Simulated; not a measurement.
# Convergence of a linear-scaling basis for Pnnm (COD entry) AlH3, size series (192 atoms), part 3 of 3

Aim: test how closely localised support functions follow the reference on Pnnm (COD entry) AlH3, size series (192 atoms), and at what cost. A setting counts as converged where the r.m.s. difference of forces stays under 1 % of the r.m.s. force.

Kohn-Sham DFT, PBE, PAW (set soft_2), plane waves.

The cell: 48 Al and 144 H. Only the Γ point is sampled, in a cell whose shortest periodic width is 11 Å.

So far. Step 12 (Support functions medium, spacing 0.19 Å): Forces differ from the reference by 0.33 meV/Å r.m.s., 0.090 % of their size, well within a tolerance of 1 %; the energy by -0.27 meV/atom. It took 4.1 times the reference's time (shared host, so rough). The two runs also began from different starting densities, which bears on cycles and time.

## Step 15: What each setting buys

Each row is set against the run with plane waves at 750 eV (Kohn-Sham DFT, PBE, PAW (set soft_2), plane waves; r.m.s. force component 0.367 eV/Å). Energies are set beside the reference only for runs with its functional, potentials and electron count. Times are for 4 threads of Arm Neoverse V2, shared host.

```
                                      run  Δ force, r.m.s. (meV/Å)  share of r.m.s. force (%)  Δ energy (meV/atom)  Δ gap (eV)  cycles     time  host memory (GiB)
                                reference                        -                          -                    -           -       7     17 s                4.0
                 support functions medium                    0.298                     0.0813               -0.258     -1.0e-4       9     45 s                2.6
                    support functions low                    0.415                      0.113               -0.258     -2.0e-4       8     41 s                2.6
                   support functions high                    0.074                     0.0203               -0.263           0      13  2.6 min                4.9
support functions medium, spacing 0.427 Å                     37.6                       10.3                 78.9     -0.0373       9     28 s                1.9
support functions medium, spacing 0.356 Å                     4.10                       1.12                 9.98     -0.0076       9     29 s                2.0
support functions medium, spacing 0.308 Å                     4.20                       1.15                 6.06     -0.0047       9     33 s                2.0
support functions medium, spacing 0.273 Å                     0.82                      0.224                0.426     -8.0e-4       9     32 s                2.0
support functions medium, spacing 0.214 Å                    0.309                     0.0844               -0.259     -1.0e-4       9     47 s                2.7
 support functions medium, spacing 0.19 Å                    0.331                     0.0903               -0.268     -1.0e-4       9     69 s                3.9
```

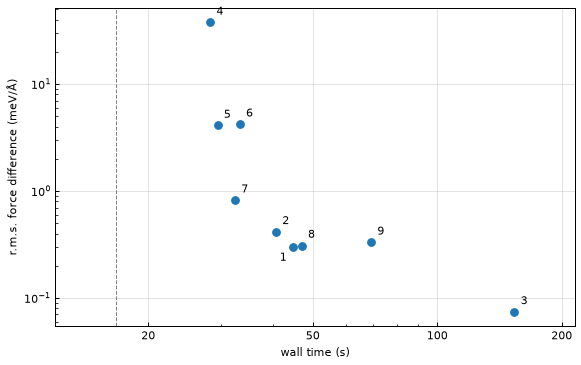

Force difference from the reference against wall time; the dashed line marks the reference's time. Points: 1 support functions medium; 2 support functions low; 3 support functions high; 4 support functions medium, spacing 0.427 Å; 5 support functions medium, spacing 0.356 Å; 6 support functions medium, spacing 0.308 Å; 7 support functions medium, spacing 0.273 Å; 8 support functions medium, spacing 0.214 Å; 9 support functions medium, spacing 0.19 Å.

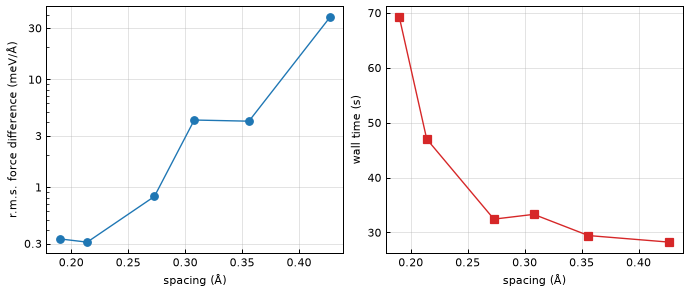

Force difference and time against the spacing.

## Step 16: The first run in detail

The first run, on the default basis, asked for the full analyses, so its electronic structure is set out here.

Length of the force by element:

```csv
element,coordination,atoms,mean length of the force (eV/Å),spread,least,most
Al,all,48,0.406,0.287,0,0.609
H,all,144,0.635,0.229,0,0.764
```

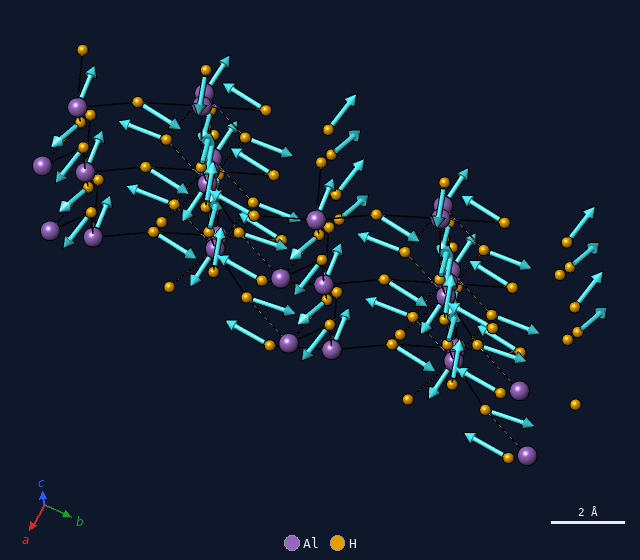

Forces as arrows; the longest in the cell is 0.764 eV/Å. Drawn is a slice 4 Å thick, seen at a slant to the bc plane. Bonds to atoms that aren't drawn are left out.

Löwdin charges by element (they lack the spilled electrons, 0.018 e an atom on average):

| element | coordination | atoms | mean charge (e) | spread | least | most |
| --- | --- | --- | --- | --- | --- | --- |
| Al | all | 48 | 0.705 | 0.0025 | 0.702 | 0.707 |
| H | all | 144 | -0.211 | 0.0313 | -0.268 | -0.187 |

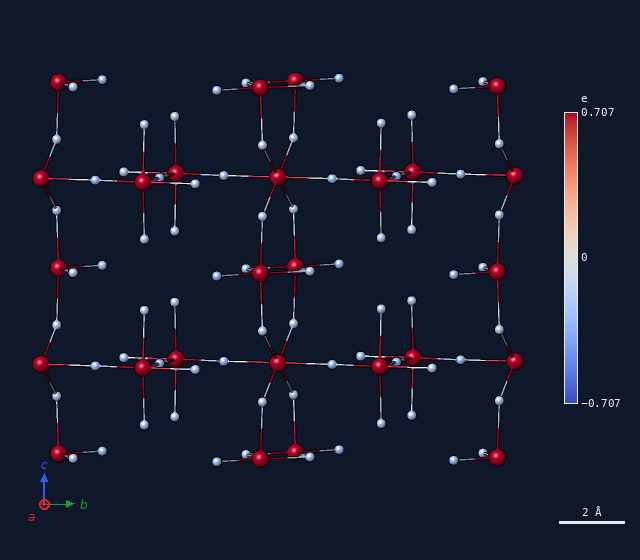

Atoms coloured by Löwdin charge. Drawn is a slice 4 Å thick, seen along the normal of the bc plane.

States in the cell by windows of 1 eV, zero at the Fermi level; the larger projections on atomic orbitals stand beside the total:

```
from (eV)  to (eV)  total   H s  Al p  Al s
      -10       -9    0.3   0.2   0.0   0.1
       -9       -8   12.6   6.4   1.6   4.3
       -8       -7   19.7   9.1   4.0   6.2
       -7       -6   27.0  13.0   6.9   6.7
       -6       -5   12.4   6.7   2.2   3.4
       -5       -4   35.9  18.9  12.0   4.6
       -4       -3   50.8  26.4  21.5   2.4
       -3       -2   42.3  26.6  14.4   0.9
       -2       -1   51.8  37.3  12.2   1.6
       -1        0   32.4  27.1   4.0   0.8
        0        1    2.8   2.6   0.1   0.0
        1        2    0.0   0.0   0.0   0.0
        2        3    0.9   0.1   0.1   0.6
        3        4   24.8   3.1   6.4  13.9
        4        5   43.0   5.6  16.0  11.5
```

With fixed occupations the program's Fermi level is the highest filled level; weight inside the gap is the broadening of levels at its edges.

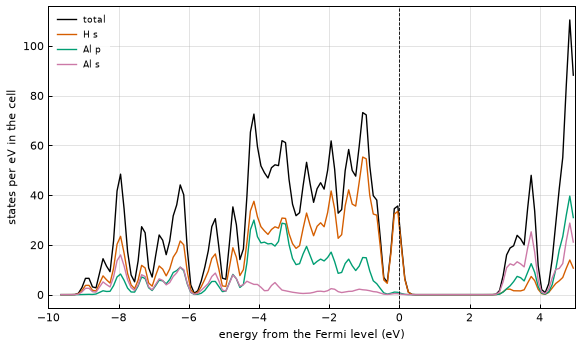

Total and projected density of states, with the broadening of the input.

The levels nearest the highest filled one (over half full), pooled over k-points and spins:

```
level less the highest filled one (eV)  occupation
                                -0.137           2
                                -0.137           2
                                 -0.11           2
                                 -0.11           2
                                     0           2
                                     0           2
                                  3.09           0
                                  3.09           0
                                  3.24           0
                                  3.40           0
                                  3.40           0
                                  3.44           0
```

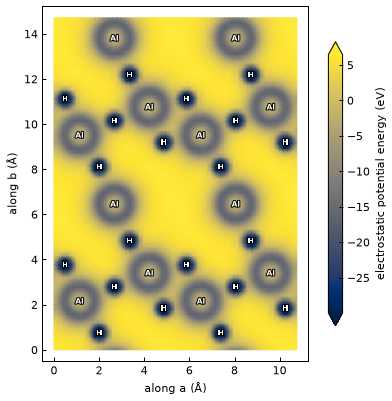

Electrostatic potential energy in the ab plane at fractional z = 0.000, with atoms of Al and H within 0.2 Å of it. With pseudopotentials it is smooth inside the atoms' cores, unlike the true potential. The map starts off the cell's origin, so that atoms lie inside it.

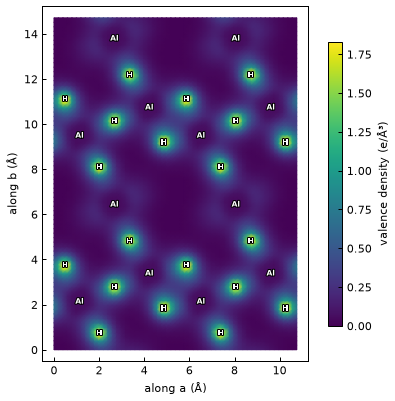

Valence density in the ab plane at fractional z = 0.000, with atoms of Al and H within 0.2 Å of it. It is the smooth field of the valence electrons, not physical close to the nuclei. The map starts off the cell's origin, so that atoms lie inside it.

Mean Löwdin charges: Al +0.70, H -0.21 e (they miss 1.2 % of the electrons, so they add up to more than the cell's charge). The largest share in the top eV of filled states is H s (86 % of the projected weight), and in the lowest eV of empty states Al s (59 % of the projected weight).

## Step 17: Distances and neighbours

These statistics describe the geometry on which the runs were made.

Density 1.31 g/cm³, 9.523 Å³ an atom.

g(r), total and by pair (bins of 0.2 Å):

| r (Å) | total | H-H | H-Al | Al-Al |
| --- | --- | --- | --- | --- |
| 1.60 | 1.35 | 0.00 | 3.60 | 0.00 |
| 1.80 | 2.43 | 0.00 | 6.50 | 0.00 |
| 2.00 | 0.00 | 0.00 | 0.00 | 0.00 |
| 2.20 | 0.67 | 1.19 | 0.00 | 0.00 |
| 2.40 | 1.94 | 3.46 | 0.00 | 0.00 |
| 2.60 | 1.25 | 2.06 | 0.00 | 1.47 |
| 2.80 | 0.33 | 0.58 | 0.00 | 0.00 |
| 3.00 | 0.83 | 0.99 | 0.71 | 0.00 |
| 3.20 | 0.49 | 0.00 | 0.65 | 4.01 |
| 3.40 | 0.60 | 0.40 | 0.56 | 2.64 |
| 3.60 | 1.12 | 0.81 | 1.77 | 0.00 |
| 3.80 | 2.03 | 1.72 | 2.82 | 0.00 |
| 4.00 | 1.43 | 1.41 | 1.71 | 0.00 |
| 4.20 | 0.46 | 0.31 | 0.76 | 0.00 |
| 4.40 | 0.80 | 1.19 | 0.35 | 0.00 |
| 4.60 | 1.41 | 1.78 | 0.31 | 4.71 |
| 4.80 | 0.89 | 0.53 | 1.58 | 0.00 |
| 5.00 | 0.46 | 0.54 | 0.27 | 0.83 |
| 5.20 | 1.19 | 1.44 | 0.75 | 1.51 |
| 5.40 | 1.26 | 1.50 | 0.71 | 2.45 |
| 5.60 | 0.66 | 0.46 | 1.08 | 0.00 |
| 5.80 | 1.15 | 1.07 | 1.20 | 1.51 |
| 6.00 | 1.29 | 0.62 | 2.52 | 0.00 |
| 6.20 | 1.08 | 1.56 | 0.53 | 0.00 |
| 6.40 | 0.83 | 0.82 | 0.74 | 1.51 |
| 6.60 | 0.87 | 1.06 | 0.62 | 0.69 |
| 6.80 | 1.00 | 0.68 | 1.30 | 1.98 |
| 7.00 | 1.17 | 1.21 | 1.30 | 0.00 |

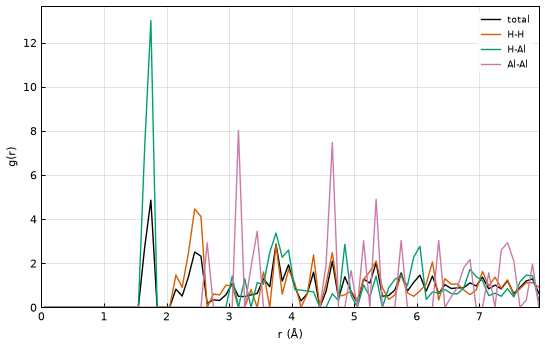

Pair distribution functions.

Bonds by pair of elements; cutoffs follow the first minimum of g(r), held within bounds set by covalent radii, and pairs that aren't listed don't count as bonded:

```
pair A-B  cutoff (Å)  bonds  mean length (Å)  spread (Å)  shortest (Å)  B about A  A about B
    H-Al        2.17    288             1.74       0.053          1.67          2          6
```

How many atoms have how many bonded neighbours:

| element | mean | 2 | 6 |
| --- | --- | --- | --- |
| Al | 6 | 0 | 48 |
| H | 2 | 144 | 0 |

First main peaks of g(r), for some of the pairs, lie near 2.47 Å (H-H) and 1.73 Å (H-Al). By these cutoffs all Al atoms have 6 and all H atoms have 2 bonded neighbours.

The surroundings of H21, which bears the longest force, nearest first, numbered as they follow in the input and with coordinates relative to it.

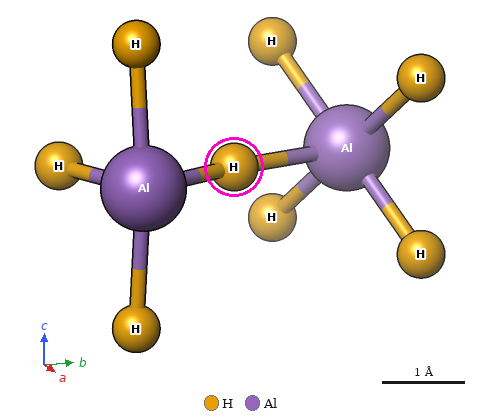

The atoms of the table, within 2.5 Å (arrows a, b, c point along x, y, z); some may hide others; the central atom is ringed.

```csv
atom,x,y,z,distance (Å),bonds,Löwdin charge (e),Fx,Fy,Fz (eV/Å)
H21,0.00,0.00,0.00,0.00,2,-0.25,0.09,0.76,0.00
Al3,0.87,-1.42,0.00,1.66,6,0.71,-0.61,-0.06,0.00
Al2,-0.67,1.64,0.00,1.77,6,0.70,0.00,0.00,0.00
H8,-0.67,-2.04,0.00,2.15,2,-0.27,0.00,0.00,0.00
H9,0.74,-1.47,1.78,2.43,2,-0.19,0.59,-0.16,-0.26
H38,0.74,-1.47,-1.78,2.43,2,-0.19,0.59,-0.16,0.26
H12,-1.95,1.07,1.10,2.48,2,-0.19,0.59,0.16,0.26
H39,-1.95,1.07,-1.10,2.48,2,-0.19,0.59,0.16,-0.26
H11,0.61,2.21,1.10,2.54,2,-0.19,-0.59,-0.16,0.26
H40,0.61,2.21,-1.10,2.54,2,-0.19,-0.59,-0.16,-0.26
```

The column of bonds counts only the pairs H-Al within 2.17 Å; other neighbours, such as metal atoms beside each other in a compound, aren't counted, and periodic images can show an atom twice.

## Step 18: What came out

```
free energy per atom                             : -146.2380 eV/atom
density                                          : 1.308 g/cm³
pressure                                         : 0.2511 GPa
r.m.s. force component                           : 0.3668 eV/Å
gap (highest filled to lowest empty level) : 3.085 eV
wall time of the 11 DFT runs                     : 8.6 min
```

Against plane waves at 750 eV, the forces differ by 0.30 meV/Å (0.081 %) with support functions medium, and by 0.074 meV/Å in the closest run (support functions high). At 192 atoms the fastest of the runs at a preset level, support functions low, takes 2.4 times the time of plane waves, in 8 SCF cycles against 7. Differences between support functions and plane waves include what basis error the plane-wave run still has. As the typed spacing goes from 0.19 to 0.427 Å, the force difference goes from 0.33 to 38 meV/Å (not steadily; the least is 0.31 at 0.214 Å), while the time lies between 28 s and 69 s.

Between filled and empty levels lie 3.09 eV at Γ alone; the mesh holds the band edges only if they fold onto it, so the gap at this level can be narrower or closed, while semilocal functionals tend to narrow gaps against experiment. Counting bonds as in the table, all Al atoms have 6 and all H atoms have 2 bonded neighbours.

**Limits.** The geometry starts from published positions and isn't relaxed at this level: its force components are 0.37 eV/Å r.m.s. The stress is far from hydrostatic: its diagonal is -1.3, 4.1, -2.0 GPa, compression counted positive.

[Logs are printed without paths, hosts, clocks, repeated set-up lines and the standing remarks that a program may print on its own settings, such as how far it seeks lower states.]

[Hosts, paths, dates, database ids (printed as entryN), source tags and the programs' standing remarks are cut or masked in the printed files.]
